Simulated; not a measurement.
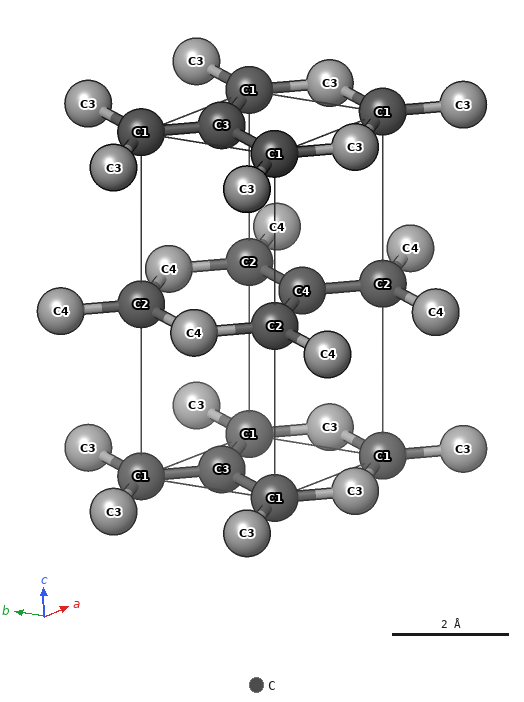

Fig. 1: The structure as given in the input (ball-and-stick view of the cell of the calculation, seen at an oblique angle; neighbours outside the cell are drawn fainter; atoms are numbered from 1 in the order of the input). An atom can appear more than once, as a periodic image. Near neighbours in the periodic cell (some may lie outside the picture): C has 3 C at 1.42 Å.

**C: single-point calculation**

C (4 atoms in the cell), computed with DFT, PBE, dispersion d3bj, paw_fr, spin-orbit coupling.

The structure derives from an entry of the Crystallography Open Database. Figures and captions count atoms from 1; the log counts them from 0 in places.

### Input
```yaml
crystal:
  lattice:
    - [2.4650120633, -2.4399e-05, -0.0002886679]
    - [-1.2325235963, 2.1347212915, -0.0038229359]
    - [-0.0007300175, -0.0124424251, 6.745795118]
  atoms:
    - { symbol: C, position: [0.0005739101, 0.0006239001, 0.0024675103] }
    - { symbol: C, position: [-0.0005737111, -0.0006232336, 0.5025326182] }
    - { symbol: C, position: [0.3339068485, 0.6672965609, 0.0024672375] }
    - { symbol: C, position: [0.6660929525, 0.3327027725, 0.5025326339] }
basis:
  ecutwfc: 420
kpoints:
  mp_grid: { grid: [18, 18, 6] }
hamiltonian:
  xc: pbe
  dispersion: d3bj
  pseudopotentials: { kind: paw_fr }
scf:
  occupations: { method: gaussian, width: 0.15 }
  lower_state_search: "off"
output:
  forces: true
  eigenvalues: true
  stress: true
magnetization:
  noncollinear: true
  spin_orbit: true
```

Hardware: 2 threads of Arm Neoverse V2, 24 GiB of memory available, shared host.

Launch command:
```bash
dft run input.yaml --threads 2 --pin off --max-ram 5120MiB --backend cpu --events-out ev --progress --plain --runs-dir out
```

### Log
```
Warning: the atoms were moved onto the symmetric positions of the space group found under crystal.symmetry.tolerance 1.0e-5 (fractional; no operation is sought that the atoms, as they stand in a round, miss by more than twice it, and no atom is moved by as much as it), and the run uses the moved positions. Before a round's move an operation carried an atom to 1.70e-6 Å from where it should land, the largest such distance. Atom 2 (counting from 0) moved farthest, by 8.48e-7 Å; the longest move in fractions of the cell, of whichever atom, is 0.03 of the tolerance, in 1 round. To run the atoms as typed, lower crystal.symmetry.tolerance until the operations that they miss are no longer found, or set crystal.symmetry.detect: false (a key that needs symmetry detection or time reversal refuses this as the deck is read). The positions used, in the order of the run's atom list: position: [0.0005738106000000179, 0.0006235668500000228, 0.0024674460250000228]; position: [-0.0005738105999999639, -0.0006235668499999866, 0.502532553925]; position: [0.333906948, 0.6672968941999999, 0.002467301774999984]; position: [0.6660930519999999, 0.3327031058, 0.502532698175];
Engine: dft, aarch64-unknown-linux-gnu
Pseudopotentials: kind: paw_fr
Pseudopotential: C, paw_fr, valence charge 4, recommended cutoff 420 eV (normal), C.paw#standard-fr
Functional definition: PBE
  parameter kappa = 0.804
  parameter beta = 0.06672455060314922
  exchange = pbe_x(kappa = kappa, mu = beta*pi^2/3)
  correlation = pbe_c(beta = beta)
non-collinear run that drives no moment, with spin-orbit: no starting moment large enough to seed its density (crystal.atoms[].spin), no starting occupations that ask for one, no magnetisation constraint and no magnetic field, so the semilocal B_xc is pinned to zero
Crystal: 4 atoms, lattice volume = 35.497 Å³
Basis set: ecut = 420 eV, 665 PW (Γ), exchange–correlation on 36×36×96 points (8 copies of the dense FFT grid, shifted against one another)
Bands: 24, of which v1, the nominal top of the filled ones, is band 16 counted from 1 (15 counted from 0)
Symmetry: 2 space group operations + 2 with time reversal
Magnetic group: BNS 2.5 (UNI 5), of the structure as read, at distance tolerance 3.3e-5 Å
k-points: 976 of 1944
Projection manifold: j_resolved (fully-relativistic pseudo-atomic orbitals)
Non-local potential: C, projectors of the file, l = 0: 2, l = 1: 4, l = 2: 2
PAW form: soft (Blöchl's): semilocal exchange-correlation on the pseudo side does not see the compensation charge
PAW one-centre angular grid: C, 110 points (default); XC on 64 Gauss nodes
Initial density: superposition of atomic densities (chi_scale 0.1, normalization cell)
Initial wavefunctions: pseudopotential atomic-orbital guess
Functional: x = pbe(κ = 0.804, μ = 0.2195149727645171), c = pbe(β = 0.06672455060314922)
SCF iter   1: F=—  HF=-1006.388791 eV  |F-HF|=—  |Δ(HF+E_count)|=         —  Δρ=1.30e-1  dr2=5.18e0  dr2_m=0.00e0 (ungated)  ethr=3.10e-3  |M|=0.00e0 ∫|m|=0.00e0 μB  |m|>n=0.0e0 m-floor=0.0e0 τ_xc=0.0e0  β_m=0.30  ⟨swp⟩=9.2  Hψ=81158  notcnv=0
preconditioner: auto → none  [metal: Δε(μ)=0.008 eV  Ē_g=16.348 eV  σ=0.150 eV  W_gap=0.03  n_scr=4 (ndim 8)  ℏωp=24.9 eV  f_vac=0.000  D(μ)=0.11/eV (n_scr^D=0)  sad-step TF]
SCF iter   2: F=—  HF=-1005.608032 eV  |F-HF|=—  |Δ(HF+E_count)|=   7.81e-1  Δρ=9.65e-2  dr2=3.11e0  dr2_m=0.00e0 (ungated)  ethr=3.10e-3  |M|=0.00e0 ∫|m|=0.00e0 μB  |m|>n=0.0e0 m-floor=0.0e0 τ_xc=0.0e0  β_m=0.65  ⟨swp⟩=2.8  Hψ=24051  notcnv=0  defer=3528
SCF iter   3: F=—  HF=-1004.321316 eV  |F-HF|=—  |Δ(HF+E_count)|=    1.29e0  Δρ=1.02e-2  dr2=1.76e-2  dr2_m=0.00e0 (ungated)  ethr=3.10e-3  |M|=0.00e0 ∫|m|=0.00e0 μB  |m|>n=0.0e0 m-floor=0.0e0 τ_xc=0.0e0  β_m=0.76  ⟨swp⟩=3.4  Hψ=24780  notcnv=0  defer=3518
SCF iter   4: F=—  HF=-1004.341191 eV  |F-HF|=—  |Δ(HF+E_count)|=   1.99e-2  Δρ=1.66e-3  dr2=8.02e-4  dr2_m=0.00e0 (ungated)  ethr=1.10e-4  |M|=0.00e0 ∫|m|=0.00e0 μB  |m|>n=0.0e0 m-floor=0.0e0 τ_xc=0.0e0  β_m=0.82  ⟨swp⟩=2.4  Hψ=22518  notcnv=0  defer=3408
SCF iter   5: F=—  HF=-1004.341831 eV  |F-HF|=—  |Δ(HF+E_count)|=   6.40e-4  Δρ=1.79e-3  dr2=9.85e-4  dr2_m=0.00e0 (ungated)  ethr=5.01e-6  |M|=0.00e0 ∫|m|=0.00e0 μB  |m|>n=0.0e0 m-floor=0.0e0 τ_xc=0.0e0  β_m=0.82  ⟨swp⟩=2.0  Hψ=17811  notcnv=0  defer=3408
SCF iter   6: F=—  HF=-1004.341579 eV  |F-HF|=—  |Δ(HF+E_count)|=   2.52e-4  Δρ=9.41e-5  dr2=2.68e-6  dr2_m=0.00e0 (ungated)  ethr=5.01e-6  |M|=0.00e0 ∫|m|=0.00e0 μB  |m|>n=0.0e0 m-floor=0.0e0 τ_xc=0.0e0  β_m=0.87  ⟨swp⟩=2.0  Hψ=16616  notcnv=0  defer=3408
SCF iter   7: F=—  HF=-1004.341582 eV  |F-HF|=—  |Δ(HF+E_count)|=   3.21e-6  Δρ=2.24e-5  dr2=1.22e-7  dr2_m=0.00e0 (ungated)  ethr=1.68e-8  |M|=0.00e0 ∫|m|=0.00e0 μB  |m|>n=0.0e0 m-floor=0.0e0 τ_xc=0.0e0  β_m=0.88  ⟨swp⟩=2.0  Hψ=18105  notcnv=0  defer=3408
SCF iter   8: F=-1004.341582 eV  HF=-1004.341582 eV  |F-HF|=4.62e-9  |Δ(HF+E_count)|=   7.08e-9  Δρ=2.39e-6  dr2=5.95e-9  dr2_m=0.00e0 (ungated)  ethr=6.25e-10  |M|=0.00e0 ∫|m|=0.00e0 μB  |m|>n=0.0e0 m-floor=0.0e0 τ_xc=0.0e0  ⟨swp⟩=12.3  Hψ=71028  notcnv=0
SCF 1 converged in 8 iterations: F = -1004.341582 eV  dr2 = 5.95e-9
  greatest PAW one-centre occupation: 0.673 electrons in one spin orbital (limit 2), on the C atom at site 1 (counted from 0), in its partial waves of l = 0
```

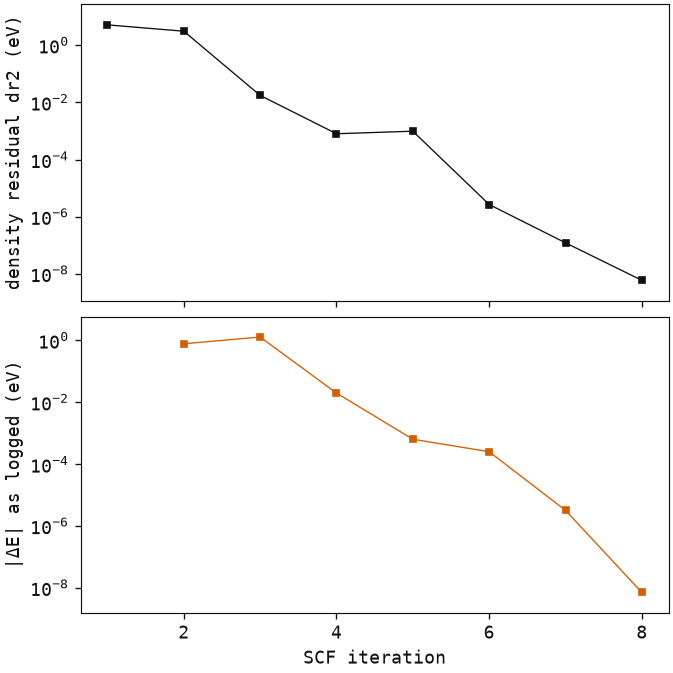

Fig. 2: Convergence of the self-consistent field: density residual dr2 and size of the energy change against the SCF iteration. The residual falls almost steadily, with no more than small rises.

```
SCF converged after 8 iterations
Magnetization: |M| = 0.0000 μB,  M = (+0.0000, +0.0000, +0.0000) μB
Absolute magnetization: 0.0000 μB (∫|m|)
  site 0: m = (+0.0000, +0.0000, +0.0000) μB, |m| = 0.0000 μB  (R = 0.59 Å)
  site 1: m = (+0.0000, +0.0000, +0.0000) μB, |m| = 0.0000 μB  (R = 0.59 Å)
  site 2: m = (+0.0000, +0.0000, +0.0000) μB, |m| = 0.0000 μB  (R = 0.59 Å)
  site 3: m = (+0.0000, +0.0000, +0.0000) μB, |m| = 0.0000 μB  (R = 0.59 Å)
Free energy (F): -1004.341582 eV
Harris-Foulkes:  -1004.341582 eV  (|F-HF|=4.62e-9)
Internal energy: -1004.340368 eV  (E = F + TS)
E sigma→0 (E₀):  -1004.340975 eV
Entropy (-TS):   -0.001215 eV (-0.304 meV/atom)
Fermi energy:    6.918043 eV
--- Per-component energies (eV) ---
  E_band       = -35.258178
  E_kinetic    = 363.775001
  E_local      = -616.588852  (includes V_loc(G=0)·N_el)
  E_nonlocal   = 109.227953
  E_hartree    = 186.689634
  E_xc         = -192.074170
  E_vxc        = -237.826934  (∫ρ·V_xc dr)
  E_paw        = -397.386955  (= ΣΔE_a)
  E_vpaw       = -27.224338  (= ΣTr[D̂ρ^β])
  E_aug_tail   = 0.000030  (compensation charges beyond the density's cutoff)
  E_ewald      = -457.361509
  E_disp       = -0.621500  (pairwise vdW)
  E_smearing   = -0.001215  (= −TS)
  E_closure    = -0.000000  (closes the sum)
  Σ components = -1004.341582   (vs F -1004.341582, Δ=0.00e0)
--- Forces (eV/Å), atoms counted from 1 ---
  atom   1  C     -0.00031292     0.00040394     0.00014869
  atom   2  C      0.00031292    -0.00040394    -0.00014869
  atom   3  C      0.00023414    -0.00054262     0.00024383
  atom   4  C     -0.00023414     0.00054262    -0.00024383
  max |Σ_I F_I| component: 2.71e-20 eV/Å
--- Stress (GPa, compression-positive) ---
       -0.006595       0.007874       0.000596
        0.007874       0.009475       0.009326
        0.000596       0.009326      -0.042047
  P = ⅓ Tr σ = -0.0131 GPa (-0.131 kbar)
--- Band table (eV; the first three rows and the last of 976) ---
  k-point 0: bands = ["-12.7248", "-12.7248", "-12.4367", "-12.4367", "-1.5724", "-1.5724", "0.3416", "0.3416", "3.8976", "3.8976", "3.9065", "3.9065", "3.9144", "3.9144", "3.9234", "3.9234", "11.1671", "11.1671", "15.2614", "15.2614", "15.2680", "15.2680", "15.3092", "15.3092"]
  k-point 1: bands = ["-12.7066", "-12.7066", "-12.4572", "-12.4572", "-1.4639", "-1.4639", "0.1846", "0.1846", "3.8988", "3.8988", "3.9077", "3.9077", "3.9133", "3.9133", "3.9223", "3.9223", "11.5002", "11.5002", "15.2647", "15.2647", "15.2712", "15.2712", "15.3063", "15.3063"]
  k-point 2: bands = ["-12.6562", "-12.6562", "-12.5123", "-12.5123", "-1.1569", "-1.1569", "-0.2149", "-0.2149", "3.9020", "3.9020", "3.9101", "3.9101", "3.9111", "3.9111", "3.9191", "3.9191", "12.4232", "12.4232", "15.2723", "15.2723", "15.2793", "15.2793", "15.2968", "15.2968"]
  k-point 975: bands = ["-7.3370", "-7.3370", "-7.3354", "-7.3354", "-6.3040", "-6.3040", "-6.3027", "-6.3027", "0.5198", "0.5198", "0.5199", "0.5199", "4.5577", "4.5577", "4.5680", "4.5680", "8.5747", "8.5747", "8.5863", "8.5863", "14.3292", "14.3292", "14.3296", "14.3296"]
```

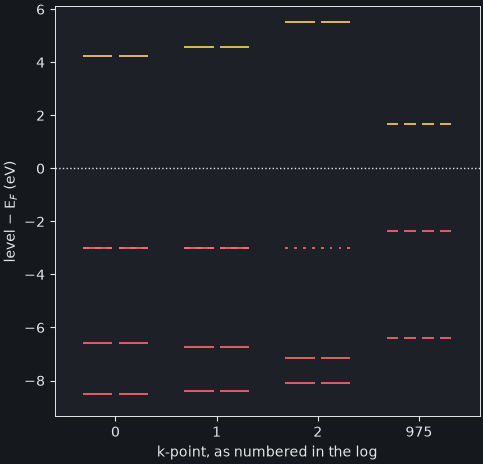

Fig. 3: Kohn–Sham levels near the Fermi level (dotted) at the few k-points that the log prints; levels within 0.02 eV of each other stand side by side. The system is metallic on the full mesh.

### Summary

```tsv
quantity	value
outcome	converged
space group (tolerance 0.01 Å)	C2/m (12)
electrons treated	16
free energy	−1004.3416 eV
Fermi energy	6.918 eV
gap on the k-point mesh	none (metallic)
net moment of the cell	0.00 μB
integrated absolute moment	0.00 μB
pressure	−0.01 GPa
largest force (length of the vector)	0.001 eV/Å
wall time	58 s (CPU time 1.9 min)
peak memory	1.4 GiB
```

### Notes

Settings chosen away from the usual ones: scf.lower_state_search set to off; hamiltonian.pseudopotentials set to {"kind": "paw_fr"}; magnetization set to {"noncollinear": true, "spin_orbit": true}. The program warns: the structure was made exactly symmetric.
